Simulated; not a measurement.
# Zone-centre vibrations of TlBr

TlBr in the cubic space group Pm3̄m, with a = 3.839 Å. The modes were computed with LDA by linear response (a plane-wave cutoff of 844 eV and 6 × 6 × 6 k-points). Each line is drawn with a width of 4 cm⁻¹, chosen for the plot; the lines are those of transverse modes, and the longitudinal ones of polar modes lie higher.

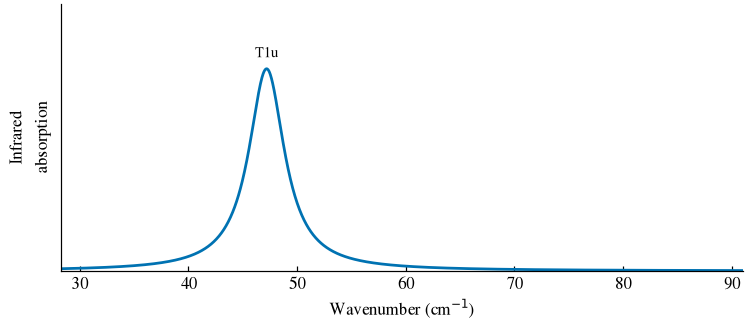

With two atoms in the primitive cell there are 3 optical modes. The two transverse ones lie at 47.2 cm⁻¹; the longitudinal one is lifted by its electric field. The crystal has a centre of inversion, so no mode shows in both spectra. So soft a polar mode, at 47 cm⁻¹, depends strongly on volume and functional: the crystal is close to becoming ferroelectric. The vibrations raise the dielectric constant from 7.17 (electrons alone) to 40.9. By the Lyddane–Sachs–Teller relation the longitudinal partner of the single infrared mode then lies at 113 cm⁻¹.

The lowest polar modes of TlBr at the zone centre depend strongly on volume, functional and k-points, so their values here are no measure of the real ones.

The run (DFPT phonons and Raman tensors, LDA, TlBr, 2 atoms, k-mesh 6×6×6, cutoff 843.6 eV) took 57 s on 2 threads of Intel Xeon Platinum 8559C (Emerald Rapids), shared host.
